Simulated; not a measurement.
## SrCl2: converging an optical spectrum

Which mesh, basis and number of bands does the spectrum of SrCl2 need?

Program: an electronic-structure code. Level of theory: DFT, PBE, plane-wave PAW, default files, scalar-relativistic, independent-particle optical response without local fields. Results are calculated unless marked as measured.

### Step 1. Set-up

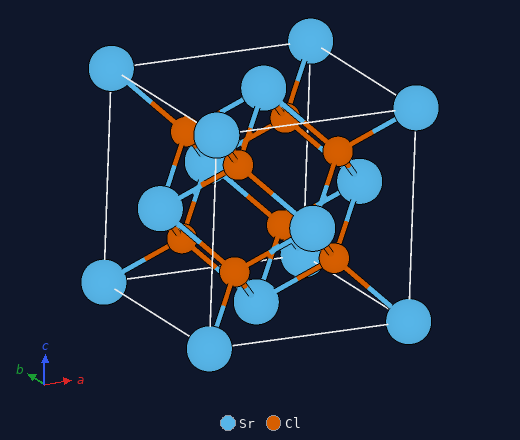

The cell as given, slightly off an axis (strontium blue, chlorine orange). This picture shows the conventional cell, with its axes. Some periodic images of atoms are drawn too.

### Step 2. Ground state and bands

The self-consistent density comes first; it also tells whether there is a gap, which decides the occupations and the need for a Drude term.

Contents of input.yaml:

```yaml
crystal:
  lattice:
    - [0.0, 3.48835, 3.48835]
    - [3.48835, 0.0, 3.48835]
    - [3.48835, 3.48835, 0.0]
  atoms:
    - { symbol: Sr, position: [0.0, 0.0, 0.0] }
    - { symbol: Cl, position: [0.75, 0.75, 0.75] }
    - { symbol: Cl, position: [0.25, 0.25, 0.25] }
kpoints:
  mp_grid: { grid: [6, 6, 6] }
  band_path:
    path:
      - [[0.0, 0.0, 0.0], [0.5, 0.0, 0.5], [0.5, 0.25, 0.75], [0.375, 0.375, 0.75], [0.0, 0.0, 0.0], [0.5, 0.5, 0.5], [0.625, 0.25, 0.625], [0.5, 0.25, 0.75], [0.5, 0.5, 0.5], [0.375, 0.375, 0.75]]
      - [[0.625, 0.25, 0.625], [0.5, 0.0, 0.5]]
    npoints: 5
scf:
  occupations: { method: fermi_dirac, width: 0.05 }
  n_extra_bands: 7
hamiltonian:
  xc: pbe
  pseudopotentials: { kind: paw }
output:
  forces: true
  stress: true
  populations: true
  write_bands: true
```

Started as:

```bash
$ dft run input.yaml --threads 4 --pin off --max-ram 8192MiB --backend cpu --events-out ev --progress --plain --runs-dir out
```

Log:

```text
[...]
Crystal: 3 atoms, lattice volume = 84.897 Å³
Basis set: ecut = 420 eV, 1639 PW (Γ), exchange–correlation on 72×72×72 points (8 copies of the dense FFT grid, shifted against one another)
Bands: 19, of which v1, the nominal top of the filled ones, is band 12 counted from 1 (11 counted from 0)
[...]
Space group: Fm-3m (ITA 225), of the structure as read, at distance tolerance 4.4e-5 Å
k-points: 16 of 216
[...]
preconditioner: auto → none  [insulator: Δε(μ)=5.343 eV  Ē_g=14.893 eV  σ=0.050 eV  W_gap=1.00  n_scr=14 (ndim 8)  ℏωp=18.9 eV  f_vac=0.093  D(μ)=0.00/eV (n_scr^D=0)  ε∞_Penn≈2.6]
[...]
SCF 1 converged in 6 iterations: F = -5710.724850 eV  dr2 = 8.30e-9
[...]
SCF converged after 6 iterations
Free energy (F): -5710.724850 eV
[...]
Fermi energy:    5.815621 eV
[...]
```

The job ended after 0.91 s (4 threads of Arm Neoverse V2, shared host; peak memory 0.33 GiB; 3.2 s of CPU time).

There is a gap, 5.34 eV on the path, so no carriers' term is needed. The cell is left with a pressure of 1.0 GPa, as it stands unrelaxed at this level.

### Step 3. Spectrum

With the density converged, the vertical transitions are summed over the zone.

input.yaml, the sections that differ from step 2:

```yaml
kpoints:
  mp_grid: { grid: [6, 6, 6] }
scf:
  occupations: { method: fixed }
output:
  optics:
    e_range: [0, 15]
    de: 0.05
    sigma: 0.15
    nscf_kmesh: { grid: [8, 8, 8] }
    bands: { spectra_wanted_up_to: 15 }
# crystal, hamiltonian: as in step 2
```

Log:

```text
[...]
Crystal: 3 atoms, lattice volume = 84.897 Å³
Basis set: ecut = 420 eV, 1639 PW (Γ)
Bands: 16, of which v1, the nominal top of the filled ones, is band 12 counted from 1 (11 counted from 0)
[...]
k-points: 16 of 216
[...]
SCF 1 converged in 9 iterations: F = -5710.724833 eV  dr2 = 4.01e-12
[...]
SCF converged after 9 iterations
Free energy (F): -5710.724833 eV
[...]
Fermi energy:    3.098774 eV
[...]
(head of the table of spectra)
# eps_inf(xx yy zz) = 3.214217 3.214217 3.214217
# eps_inf_bands = all
# eps_inf_summed_bands(xx yy zz) = 3.199416 3.199416 3.199416
# eps_inf_completed(xx yy zz) = 3.214217 3.214217 3.214217
# k_sum = mesh_cells
# eps2_relative_error = 0.0044
# eps_inf_relative_error = 0.0045
# f_sum_n_eff(xx yy zz) = 19.763810 19.763810 19.763810 of n_electrons = 24.000000
# f_sum_n_eff_momentum_only(xx yy zz) = 24.982422 24.982422 24.982422
# n_bands = 40
# n_bands_set_by = photon_energy
# valid_up_to_ev = 22.774465
# evaluated_top_ev = 59.200000
# all_electron_strengths = true
# band_completion = completed
# lanczos_steps = 5
# wanted_up_to_ev = 15.000000
# change_inside_cells = 0.0000 (estimated)
```

Run time: 5.8 s. Hardware: 4 threads; peak memory 0.67 GiB.

The Im ε, any direction has structure finer than the step of the table below, so its rows give means over 1 eV, whole bins alone (the curve runs from 0 to 15 eV). Peaks (eV: height): 7.6: 8.86, 9.6: 4.94.

Im ε, any direction against photon energy; means over each step:

```
photon energy (eV)  Im ε, any direction
                 5               2.8e-4
                 6                0.597
                 7                 3.66
                 8                 6.75
                 9                 3.54
                10                 3.16
                11                 1.95
                12                 2.45
                13                 2.21
                14                 1.81
```

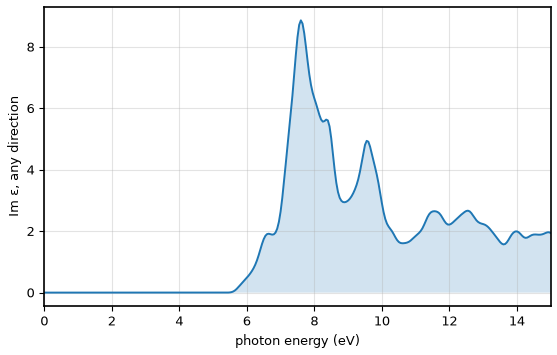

Im ε, any direction, plotted against photon energy.

### Step 4. K-mesh of the sum at mesh points

A plain sum over mesh points converges slowly, because sharp features of the joint density of states are sampled at few places.

input.yaml: that of step 3 with these lines changed.

```diff
@@ -21,3 +21,4 @@
     sigma: 0.15
-    nscf_kmesh: { grid: [8, 8, 8] }
+    nscf_kmesh: { grid: [4, 4, 4] }
+    kdotp_interpolation: "off"
     bands: { spectra_wanted_up_to: 15 }
```

The other runs of the series differ from it in this setting alone.

```csv
k-mesh of the sum at mesh points,"electronic dielectric constant ε∞, mean over x, y and z (by symmetry where fewer were run)",against the last (%),curve against the last (%),time,memory (GiB)
4×4×4,3.216,+0.05,33.1,1.5 s,0.3
5×5×5,3.215,+0.01,18.1,1.8 s,0.3
6×6×6,3.215,-0.00,14.8,2.1 s,0.32
8×8×8,3.215,-0.00,6.8,2.9 s,0.36
11×11×11,3.215,-0.00,4.4,4.5 s,0.44
15×15×15,3.215,+0.00,0.0,8.2 s,0.64
```

The curve's departure is the area between Im ε of a run and of the last, over the area under the last, as far as both reach. Times are for 4 threads of Arm Neoverse V2, shared host.

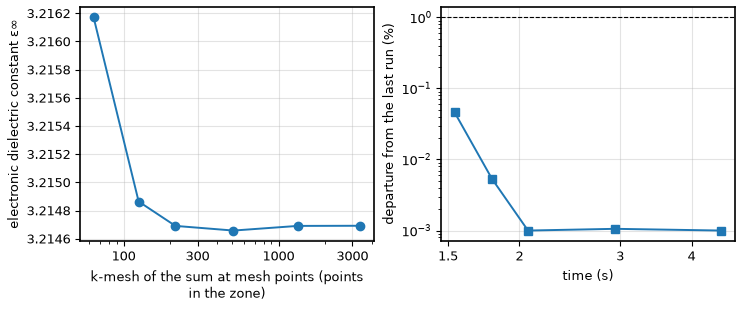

The result against the k-mesh of the sum at mesh points, and its departure from the last run against time; the dashed line marks 1 %.

The Im ε has structure finer than the step of the table below, so its rows give means over 1 eV, whole bins alone (the curve runs from 0 to 15 eV). Peaks (eV: height): 4×4×4 7.4: 8.12, 8.0: 9.13, 8.8: 4.61, 9.6: 5.36, 11.9: 5.69, 12.9: 3.14, 13.9: 3.46; 8×8×8 7.6: 9.20, 9.6: 4.79, 11.7: 3.00, 13.9: 2.41; 15×15×15 7.6: 8.86, 9.6: 4.98, 11.7: 2.78.

The runs together. The Im ε by photon energy; means over each step:

```
photon energy (eV)   4×4×4    8×8×8  15×15×15
                 4       0        0         0
                 5  0.0113  0.00141    3.1e-4
                 6   0.588    0.575     0.601
                 7    4.21     3.66      3.66
                 8    6.10     6.78      6.75
                 9    3.78     3.56      3.54
                10    2.89     3.14      3.16
                11    1.97     1.90      1.94
                12    2.81     2.53      2.46
                13    1.77     2.22      2.23
                14    2.22     1.76      1.80
```

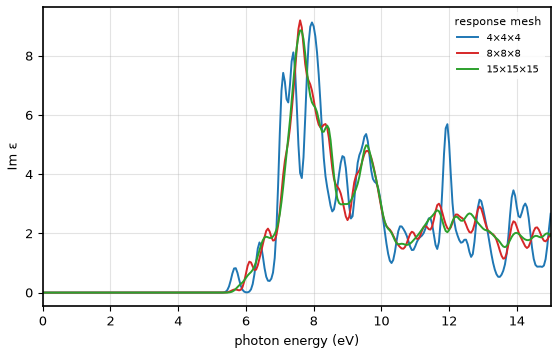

Im ε against photon energy.

Even the cheapest run, 4×4×4, lies within 1 % of the last. The whole curve is within 5 % from 11×11×11 on.

### Step 5. K-mesh with k·p interpolation

Interpolation inside the mesh's cells should converge on much coarser meshes.

input.yaml: that of step 4 with these lines changed.

```diff
@@ -22,3 +22,2 @@
     nscf_kmesh: { grid: [4, 4, 4] }
-    kdotp_interpolation: "off"
     bands: { spectra_wanted_up_to: 15 }
```

The other runs of the series differ from it in this setting alone.

```csv
k-mesh with k·p interpolation,"electronic dielectric constant ε∞, mean over x, y and z (by symmetry where fewer were run)",against the last (%),main peak (eV),curve against the last (%),time,memory (GiB)
4×4×4,3.214,-0.03,7.60,0.2,2.6 s,0.52
6×6×6,3.214,-0.01,7.60,0.0,4.3 s,0.59
8×8×8,3.214,-0.01,7.60,0.2,5.8 s,0.67
12×12×12,3.214,+0.00,7.60,0.0,11 s,0.92
```

Times are for 4 threads of Arm Neoverse V2, shared host.

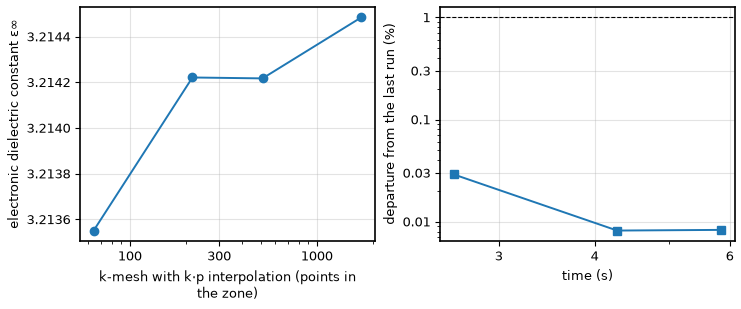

The result against the k-mesh with k·p interpolation, and its departure from the last run against time; the dashed line marks 1 %.

The Im ε has structure finer than the step of the table below, so its rows give means over 1 eV, whole bins alone (the curve runs from 0 to 15 eV). Peaks (eV: height): 4×4×4 = 8×8×8 7.6: 8.86, 9.6: 4.94; 12×12×12 7.6: 8.91, 9.6: 4.96.

The runs together. The Im ε by photon energy; means over each step:

```
photon energy (eV)  4×4×4 = 8×8×8  12×12×12
                 5         2.8e-4    2.9e-4
                 6          0.597     0.598
                 7           3.66      3.66
                 8           6.75      6.75
                 9           3.54      3.54
                10           3.16      3.16
                11           1.95      1.95
                12           2.45      2.46
                13           2.21      2.22
                14           1.81      1.81
```

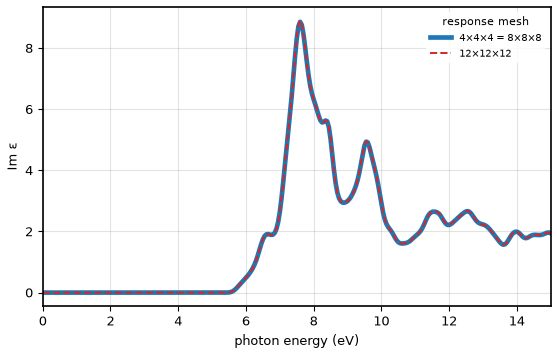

Im ε, plotted against photon energy.

Even the cheapest run, 4×4×4, lies within 1 % of the last. The whole curve is within 5 % from 4×4×4 on.

### Step 6. Number of bands

Each empty band adds transitions at higher energy and a little to the static response.

input.yaml: that of step 5 with these lines changed.

```diff
@@ -21,3 +21,3 @@
     sigma: 0.15
-    nscf_kmesh: { grid: [4, 4, 4] }
-    bands: { spectra_wanted_up_to: 15 }
+    nscf_kmesh: { grid: [8, 8, 8] }
+    bands: { spectra_wanted_up_to: 6 }
```

The other runs of the series differ from it in this setting alone.

```csv
number of bands,ε∞ from the summed bands alone,against the last (%),main peak (eV),time,memory (GiB)
22 bands,2.891,-9.95,7.60,4.4 s,0.51
29 bands,3.158,-1.61,7.60,5 s,0.61
40 bands,3.199,-0.32,7.60,5.8 s,0.67
60 bands,3.207,-0.09,7.60,6.8 s,0.72
93 bands,3.21,+0.00,7.60,8.4 s,0.84
```

Times are for 4 threads of Arm Neoverse V2, shared host.

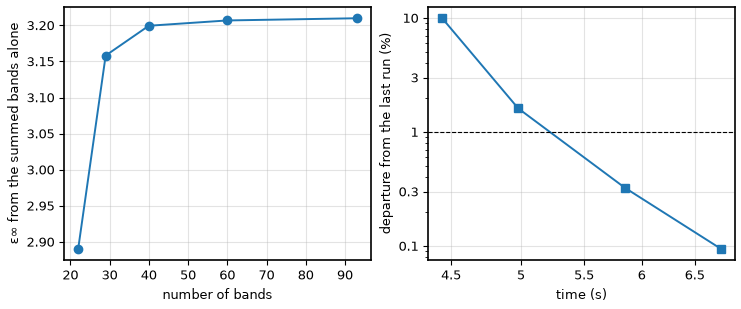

The result against the number of bands, and its departure from the last run against time; the dashed line marks 1 %.

The Im ε has structure finer than the step of the table below, so its rows give means over 0.5 eV, whole bins alone (the curve runs from 0 to 7.9 eV). Peaks (eV: height): 22 bands 7.60: 8.87; 40 bands = 93 bands 7.60: 8.86.

The runs together. The Im ε by photon energy; means over each step:

```csv
photon energy (eV),22 bands,40 bands = 93 bands
5.0,0,0
5.5,0.0350,0.0347
6.0,0.504,0.503
6.5,1.60,1.60
7.0,3.00,3.00
7.5,7.68,7.67
```

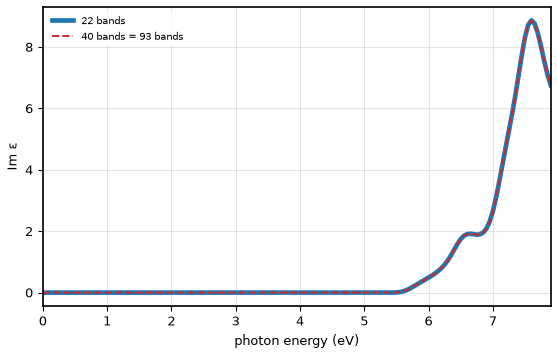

Im ε against photon energy.

From 40 bands on, the result stays within 1 % of the last run, at 69 % of its time. With the program's estimate for the higher bands added, the runs give 3.214 to 3.215, so the estimate removes most of this error.

### Step 7. Basis size

The basis has to describe filled and empty states alike.

input.yaml: that of step 6 with these lines changed.

```diff
@@ -16,2 +16,4 @@
   pseudopotentials: { kind: paw }
+basis:
+  ecutwfc: 230.0
 output:
@@ -22,2 +24,2 @@
     nscf_kmesh: { grid: [8, 8, 8] }
-    bands: { spectra_wanted_up_to: 6 }
+    bands: { spectra_wanted_up_to: 15 }
```

The other runs of the series differ from it in this setting alone.

| basis size | electronic dielectric constant ε∞, mean over x, y and z (by symmetry where fewer were run) | against the last (%) | main peak (eV) | curve against the last (%) | time | memory (GiB) |
| --- | --- | --- | --- | --- | --- | --- |
| 230 eV | 3.207 | -0.24 | 7.62 | 2.3 | 3 s | 0.57 |
| 290 eV | 3.212 | -0.07 | 7.61 | 0.4 | 3.7 s | 0.6 |
| 360 eV | 3.214 | -0.01 | 7.60 | 0.0 | 4.7 s | 0.63 |
| 420 eV | 3.214 | -0.00 | 7.60 | 0.0 | 5.8 s | 0.67 |
| 520 eV | 3.214 | -0.00 | 7.60 | 0.0 | 7 s | 0.7 |
| 670 eV | 3.214 | +0.00 | 7.60 | 0.0 | 9.5 s | 0.79 |

Times are for 4 threads of Arm Neoverse V2, shared host.

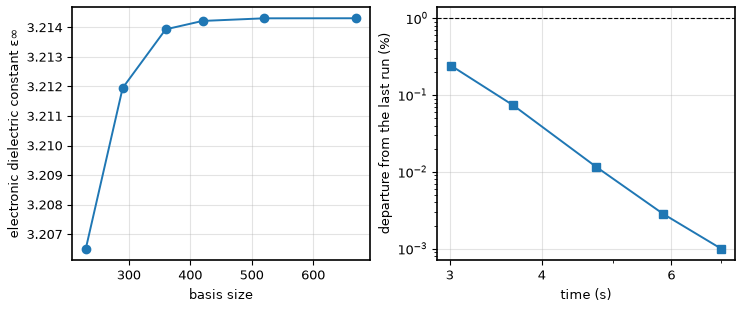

The result against the basis size, and its departure from the last run against time; the dashed line marks 1 %.

Even the cheapest run, 230 eV, lies within 1 % of the last. The whole curve is within 5 % from 230 eV on.

### Step 8. K-mesh of the static perturbation run

This series holds local fields and the functional's kernel, unlike the sums above. Perturbation theory needs no empty bands, but the field response converges with the mesh more slowly than the energy.

input.yaml, the sections that differ from step 7:

```yaml
kpoints:
  mp_grid: { grid: [3, 3, 3] }
dielectric:
  field_mesh: kpoints
# crystal, scf, hamiltonian: as in step 7
# basis: removed
# output: removed
```

The other runs of the series differ from it in this setting alone.

| k-mesh of the static perturbation run | electronic dielectric constant ε∞, mean over x, y and z (by symmetry where fewer were run) | against the last (%) | time | memory (GiB) |
| --- | --- | --- | --- | --- |
| 3×3×3 | 2.881 | -1.22 | 0.94 s | 0.36 |
| 4×4×4 | 2.907 | -0.33 | 1.6 s | 0.38 |
| 6×6×6 | 2.917 | -0.01 | 3.3 s | 0.44 |
| 8×8×8 | 2.917 | +0.00 | 5.9 s | 0.55 |

Times are for 4 threads of Arm Neoverse V2, shared host.

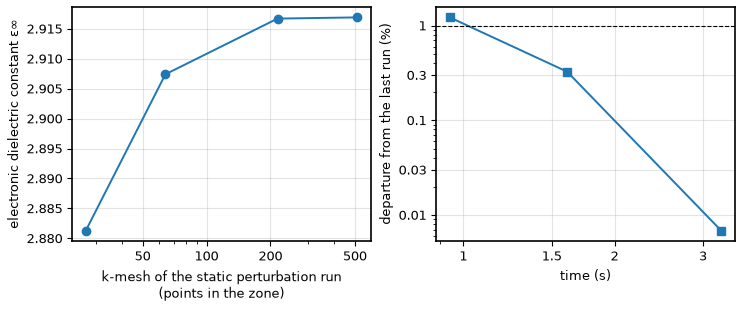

The result against the k-mesh of the static perturbation run, and its departure from the last run against time; the dashed line marks 1 %.

From 4×4×4 on, the result stays within 1 % of the last run, at 27 % of its time.

### Step 9. Outcome

```json
{
 "k-mesh of the sum at mesh points": "4×4×4 (3.216, 1.5 s)",
 "k-mesh with k·p interpolation": "4×4×4 (3.214, 2.6 s)",
 "number of bands": "40 bands (3.199, 5.8 s)",
 "basis size": "230 eV (3.207, 3 s)",
 "k-mesh of the static perturbation run": "4×4×4 (2.907, 1.6 s)"
}
```

Settings that hold the static response within 1 %: number of bands (summed bands alone): 40 bands; k-mesh of the static perturbation run: 4×4×4; basis size: 230 eV; k-mesh of the sum at mesh points: 4×4×4; k-mesh with k·p interpolation: 4×4×4. The static response is most sensitive to the number of bands (summed bands alone), where the cheapest run is off by 9.9 %. For the whole curve within 5 %: k-mesh of the sum at mesh points: 11×11×11; k-mesh with k·p interpolation: 4×4×4; basis size: 230 eV. Converging each setting alone doesn't prove that they hold together. Convergence concerns the numerics only. In the base spectrum excitons and phonon-assisted transitions are missing, and so are local fields; PBE gaps are as a rule too small, which pulls the onset down and ε∞ up. In the base run ε includes the program's bounded estimate of what the bands above those summed add.

[Logs are printed without paths, hosts, clocks, repeated set-up lines and the standing remarks that a program may print on its own settings, such as how far it seeks lower states.]

[Hosts, paths, dates, database ids (printed as entryN), source tags and the programs' standing remarks are cut or masked in the printed files.]
